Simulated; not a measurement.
# C3H6BBr: one molecule under many settings

Aim: run C3H6BBr under a spread of inputs, and see what each costs and gives.

Method: the settings change from run to run; program: unnamed code, Gaussian basis.

### Step 1. The relaxed structure

The geometry comes from an earlier relaxation with PBE0-D4 in a triple-zeta def2 set; it is a stationary point, not always the lowest conformer.

11 atoms, charge 0, spin multiplicity 1.

Atoms are counted from 1 here; the program's logs count them from 0.

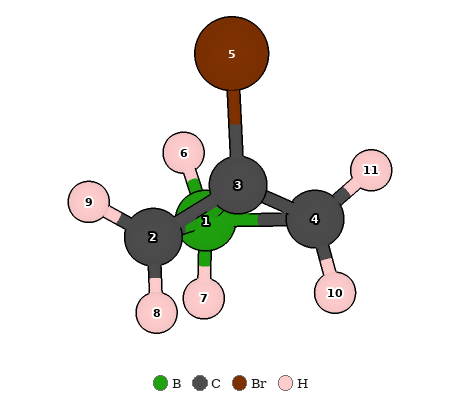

The geometry (boron green, carbon dark grey, bromine brown, hydrogen pink); atoms are numbered from 1 in the order of the file.

### Step 2. r2SCANh/ANO-RCC-VTZP

Options: D4 dispersion.

The input, in.yaml:

```yaml
crystal:
  periodic: [false, false, false]
  atoms:
    - {symbol: B, position_ang: [-0.919515, 0.143661, -0.248527]}
    - {symbol: C, position_ang: [-0.024594, -0.002471, 1.267553]}
    - {symbol: C, position_ang: [0.780822, 0.187006, 0.132250]}
    - {symbol: C, position_ang: [0.501283, -0.573651, -1.015230]}
    - {symbol: Br, position_ang: [1.654978, 1.852419, -0.083088]}
    - {symbol: H, position_ang: [-1.267010, 1.226313, -0.599478]}
    - {symbol: H, position_ang: [-1.676920, -0.775124, -0.193201]}
    - {symbol: H, position_ang: [-0.207147, -1.013181, 1.610463]}
    - {symbol: H, position_ang: [-0.034236, 0.769762, 2.023686]}
    - {symbol: H, position_ang: [0.373181, -1.643589, -0.909079]}
    - {symbol: H, position_ang: [0.884559, -0.228245, -1.964949]}
basis:
  gaussian: {orbitals: ANO-RCC-VTZP}
hamiltonian: {xc: {name: r2SCANh}, dispersion: d4}
```

Started as:

```sh
$ dft run in.yaml --threads 4 --pin off --events-out ev --progress --plain --max-ram 10444MiB
```

The log of the run:

```text
Functional definition: r2SCANh
  name "r2SCANh"
  cite "Bursch, Neugebauer, Ehlert & Grimme, J. Chem. Phys. 156, 134105 (2022) doi:10.1063/5.0086040"
  cite "Furness, Kaplan, Ning, Perdew & Sun, J. Phys. Chem. Lett. 11, 8208 (2020) doi:10.1021/acs.jpclett.0c02405"
  cite "Furness, Kaplan, Ning, Perdew & Sun, J. Phys. Chem. Lett. 11, 9248 (2020) doi:10.1021/acs.jpclett.0c03077"
  parent r2scan
  parameter a = 0.1
  parameter k0 = 0.174
  parameter k1 = 0.065
  parameter a1 = 4.9479
  exchange = (1 - a)*r2scan_x(k0 = k0, k1 = k1, a1 = a1) + a*exact_x
  correlation = r2scan_c
1676 factors; their error is unknown
mean field evaluation 1: about -74793.0468 eV, gradient 6.6e1 eV
mean field evaluation 2: about -74778.6468 eV, gradient 9.7e1 eV
mean field evaluation 4: about -74803.8568 eV, gradient 8.6e0 eV
mean field evaluation 8: about -74804.0298 eV, gradient 2.6e-1 eV
mean field evaluation 16: about -74804.0525 eV, gradient 1.5e-4 eV
mean field -74804.05249730 eV, -2748.9982252678 hartree, gradient 4.0e-5 eV, S^2 0.000000; 0 other end points of the search recorded, 0 dependent functions left out
reference -74804.05251260 eV, -2748.9982258302 hartree; 32, 32 occupied and 215, 215 virtual orbitals, 1676 factors
Total energy: -74804.11585710 eV, -2749.0005536977 hartree
Relativity: scalar
```

Wall time 12 s (4 threads of Arm Neoverse V1, shared host); peak memory 0.72 GiB.

### Step 3. wB97M-V/cc-pVTZ

Set apart from the defaults: coordinates scaled by 0.96, high accuracy.

The input, in.yaml:

```yaml
crystal:
  periodic: [false, false, false]
  atoms:
    - {symbol: B, position_ang: [-0.882735, 0.137914, -0.238586]}
    - {symbol: C, position_ang: [-0.023611, -0.002372, 1.216851]}
    - {symbol: C, position_ang: [0.749589, 0.179526, 0.126960]}
    - {symbol: C, position_ang: [0.481232, -0.550705, -0.974620]}
    - {symbol: Br, position_ang: [1.588779, 1.778322, -0.079764]}
    - {symbol: H, position_ang: [-1.216329, 1.177260, -0.575499]}
    - {symbol: H, position_ang: [-1.609843, -0.744119, -0.185473]}
    - {symbol: H, position_ang: [-0.198861, -0.972654, 1.546045]}
    - {symbol: H, position_ang: [-0.032867, 0.738971, 1.942739]}
    - {symbol: H, position_ang: [0.358254, -1.577845, -0.872716]}
    - {symbol: H, position_ang: [0.849177, -0.219115, -1.886351]}
basis:
  gaussian: {orbitals: cc-pVTZ}
hamiltonian: {xc: {name: wB97M-V}}
accuracy: high
output: {forces: true}
```

Same command.

The log of the run, cut to the lines that bear on the results:

```text
Functional definition: wB97M-V
  name "wB97M-V"
  cite "Mardirossian & Head-Gordon, J. Chem. Phys. 144, 214110 (2016) doi:10.1063/1.4952647"
  cite "Becke, J. Chem. Phys. 107, 8554 (1997) doi:10.1063/1.475007"
  cite "Vydrov & Van Voorhis, J. Chem. Phys. 133, 244103 (2010) doi:10.1063/1.3521275"
  # Of w^i u^j: cxij and so on, Table III.
[...]
  gx(w, u) = 1 - cx + cx01*u + cx10*w
  gss(w, u) = css00 + css04*u^4 + css10*w + css20*w^2 + css43*w^4*u^3
  gos(w, u) = cos00 + cos10*w + (cos20 + cos21*u)*w^2 + (cos60 + cos61*u)*w^6
[...]
      + integral(e_c_pw_mod_opposite_spin*gos(b97_w_opposite, b97_u_opposite)) + vv10(b, c)
4296 factors; integrals over basis functions are off by at most 4.4e-9 eV
487 factors; integrals over basis functions are off by at most 2.2e-9 eV
[...]
Atom 1 at    -0.023611    -0.002372     1.216851 Å, force    -0.766352    -0.260577     1.519852 eV/Å
Atom 2 at     0.749589     0.179526     0.126960 Å, force     1.711244     0.485205     0.272988 eV/Å
Atom 3 at     0.481232    -0.550705    -0.974620 Å, force    -0.092871    -0.992248    -1.404364 eV/Å
Atom 4 at     1.588779     1.778322    -0.079764 Å, force     1.089715     1.885980    -0.220867 eV/Å
Atom 5 at    -1.216329     1.177260    -0.575499 Å, force    -0.389633     1.026377    -0.346560 eV/Å
Atom 6 at    -1.609843    -0.744119    -0.185473 Å, force    -0.762417    -0.786610     0.021149 eV/Å
Atom 7 at    -0.198861    -0.972654     1.546045 Å, force    -0.350256    -1.478207     0.568419 eV/Å
Atom 8 at    -0.032867     0.738971     1.942739 Å, force    -0.036602     1.127543     1.194530 eV/Å
Atom 9 at     0.358254    -1.577845    -0.872716 Å, force    -0.235035    -1.603463     0.067842 eV/Å
Atom 10 at     0.849177    -0.219115    -1.886351 Å, force     0.576616     0.461413    -1.467709 eV/Å
Dipole moment:     0.218950    -0.242290     0.111023 e Å
```

It took 79 s on 4 threads of Arm Neoverse V1, shared host; peak memory 2.5 GiB.

Largest force 2.189 eV/Å, dipole 1.66 D.

### Step 4. wPBEh/x2c-TZVPPall

This run has charge -1, multiplicity 2.

The input, in.yaml:

```yaml
crystal:
  periodic: [false, false, false]
  atoms:
    - {symbol: B, position_ang: [-0.919515, 0.143661, -0.248527]}
    - {symbol: C, position_ang: [-0.024594, -0.002471, 1.267553]}
    - {symbol: C, position_ang: [0.780822, 0.187006, 0.132250]}
    - {symbol: C, position_ang: [0.501283, -0.573651, -1.015230]}
    - {symbol: Br, position_ang: [1.654978, 1.852419, -0.083088]}
    - {symbol: H, position_ang: [-1.267010, 1.226313, -0.599478]}
    - {symbol: H, position_ang: [-1.676920, -0.775124, -0.193201]}
    - {symbol: H, position_ang: [-0.207147, -1.013181, 1.610463]}
    - {symbol: H, position_ang: [-0.034236, 0.769762, 2.023686]}
    - {symbol: H, position_ang: [0.373181, -1.643589, -0.909079]}
    - {symbol: H, position_ang: [0.884559, -0.228245, -1.964949]}
basis:
  gaussian: {orbitals: x2c-TZVPPall}
total_charge: -1
magnetization: {spin_polarized: true, initial_magnetization: 1}
hamiltonian: {xc: {name: wPBEh}}
output: {forces: true}
```

Same command.

The log of the run, cut to the lines that bear on the results:

```text
Functional definition: wPBEh
  name "wPBEh"
  cite "Heyd, Scuseria & Ernzerhof, J. Chem. Phys. 118, 8207 (2003) doi:10.1063/1.1564060"
  cite "Krukau, Vydrov, Izmaylov & Scuseria, J. Chem. Phys. 125, 224106 (2006) doi:10.1063/1.2404663"
  cite "Heyd & Scuseria, J. Chem. Phys. 120, 7274 (2004) doi:10.1063/1.1668634"
  cite "Ernzerhof & Perdew, J. Chem. Phys. 109, 3313 (1998) doi:10.1063/1.476928"
  cite "Perdew, Burke & Ernzerhof, Phys. Rev. Lett. 77, 3865 (1996) doi:10.1103/PhysRevLett.77.3865"
  parent pbe
[...]
1478 factors; their error is unknown
114 factors; integrals over basis functions are off by at most 3.2e-7 eV
[...]
mean field -74793.55028615 eV, -2748.6122761268 hartree, gradient 1.6e-5 eV, S^2 0.754568; 3 other end points of the search recorded, 0 dependent functions left out
[...]
Atom 1 at    -0.024594    -0.002471     1.267553 Å, force    -0.961790     0.309242    -0.352569 eV/Å
Atom 2 at     0.780822     0.187006     0.132250 Å, force    -0.085416    -0.373203     0.074059 eV/Å
Atom 3 at     0.501283    -0.573651    -1.015230 Å, force    -0.984010     0.333043    -0.256656 eV/Å
Atom 4 at     1.654978     1.852419    -0.083088 Å, force     1.760613     1.661368    -0.010119 eV/Å
Atom 5 at    -1.267010     1.226313    -0.599478 Å, force    -0.126205     0.247867    -0.091062 eV/Å
Atom 6 at    -1.676920    -0.775124    -0.193201 Å, force    -0.887420    -0.448112    -0.092264 eV/Å
Atom 7 at    -0.207147    -1.013181     1.610463 Å, force     0.228120    -0.534279     0.526992 eV/Å
Atom 8 at    -0.034236     0.769762     2.023686 Å, force    -0.190286     0.090706     0.029040 eV/Å
Atom 9 at     0.373181    -1.643589    -0.909079 Å, force     0.368901    -0.687126    -0.083865 eV/Å
Atom 10 at     0.884559    -0.228245    -1.964949 Å, force    -0.150868     0.047864    -0.142297 eV/Å
Dipole moment:     0.781807     0.486883     0.058264 e Å
```

It took 16 s on 4 threads of Arm Neoverse V1, shared host; peak memory 1.1 GiB.

Largest force 2.421 eV/Å, ⟨S²⟩ 0.755.

### Step 5. wB97X/STO-3G

This run has density fitting with def2-universal-jkfit.

Edit in.yaml of step 4 so:

```diff
@@ -15,6 +15,3 @@
 basis:
-  gaussian: {orbitals: x2c-TZVPPall}
-total_charge: -1
-magnetization: {spin_polarized: true, initial_magnetization: 1}
-hamiltonian: {xc: {name: wPBEh}}
-output: {forces: true}
+  gaussian: {orbitals: STO-3G, fitting: {mean_field: def2-universal-jkfit}}
+hamiltonian: {xc: {name: wB97X}}
```

Same command.

The log of the run, cut to the lines that bear on the results:

```text
Functional definition: wB97X
  name "wB97X"
  cite "Chai & Head-Gordon, J. Chem. Phys. 128, 084106 (2008) doi:10.1063/1.2834918"
  cite "Becke, J. Chem. Phys. 107, 8554 (1997) doi:10.1063/1.475007"
[...]
  # The coefficients of nought are those of the uniform gas.
[...]
      + exact_x_lr(omega)
[...]
      + integral(e_c_pw_opposite_spin*poly(b97_u_opposite, 1, cos1, cos2, cos3, cos4))
674 factors; integrals over basis functions are off by at most 1.8e-2 eV
674 factors; integrals over basis functions are off by at most 3.1e-7 eV
[...]
mean field -73118.75728908 eV, -2687.0647686998 hartree, gradient 3.1e-5 eV, S^2 0.000000; 0 other end points of the search recorded, 0 dependent functions left out
reference -73118.75727038 eV, -2687.0647680127 hartree; 32, 32 occupied and 12, 12 virtual orbitals, 674 factors
Total energy: -73118.75727038 eV, -2687.0647680127 hartree
```

Wall time 1.4 s (4 threads of Arm Neoverse V1, shared host).

### Step 6. B2GP-PLYP/aug-pcseg-2

This run has atoms shaken by 0.15 Å, the search for lower states set to off.

The input, in.yaml:

```yaml
crystal:
  periodic: [false, false, false]
  atoms:
    - {symbol: B, position_ang: [-0.992446, 0.007639, -0.334386]}
    - {symbol: C, position_ang: [0.020803, -0.012307, 1.046396]}
    - {symbol: C, position_ang: [0.574378, 0.064079, -0.142733]}
    - {symbol: C, position_ang: [0.509936, -0.690661, -0.930082]}
    - {symbol: Br, position_ang: [1.464761, 1.885062, -0.077907]}
    - {symbol: H, position_ang: [-1.330388, 1.347525, -0.756742]}
    - {symbol: H, position_ang: [-1.575935, -0.724572, 0.031078]}
    - {symbol: H, position_ang: [-0.329442, -0.751510, 1.421117]}
    - {symbol: H, position_ang: [-0.039011, 0.929702, 2.137311]}
    - {symbol: H, position_ang: [0.539488, -1.464096, -0.784167]}
    - {symbol: H, position_ang: [0.727339, -0.204194, -1.904699]}
basis:
  gaussian: {orbitals: aug-pcseg-2}
hamiltonian: {xc: {name: B2GP-PLYP}}
scf: {lower_state_search: off}
```

Launched as before.

The log of the run, cut to the lines that bear on the results:

```text
Functional definition: B2GP-PLYP
  name "B2GP-PLYP"
  cite "Karton, Tarnopolsky, Lamère, Schatz & Martin, J. Phys. Chem. A 112, 12868 (2008) doi:10.1021/jp801805p"
  cite "Becke, Phys. Rev. A 38, 3098 (1988) doi:10.1103/PhysRevA.38.3098"
  cite "Lee, Yang & Parr, Phys. Rev. B 37, 785 (1988) doi:10.1103/PhysRevB.37.785"
[...]
2285 factors; integrals over basis functions are off by at most 8.5e-4 eV
[...]
mean field -73892.23020918 eV, -2715.4893742348 hartree, gradient 5.4e-6 eV, S^2 0.000000; 0 other end points of the search recorded, 0 dependent functions left out
13 core orbitals not correlated: weight in the atoms' cores, before any rotation towards them, 1.000 or more for the frozen orbitals, at most 0.000 for the correlated occupied ones
reference -73892.23035220 eV, -2715.4893794906 hartree; 19, 19 occupied and 349, 349 virtual orbitals, 2285 factors
second order -26.93317399 eV of doubles, -0.00000000 eV of singles
Total energy: -73901.92629484 eV, -2715.8456988104 hartree
Checks for a lower state left out: stability, starts, cluster_reference, orbital_swaps, neighbouring_geometries, increment
```

It took 15 s on 4 threads of Arm Neoverse V1, shared host; peak memory 1.5 GiB.

(Continued in part 2 of 2.)
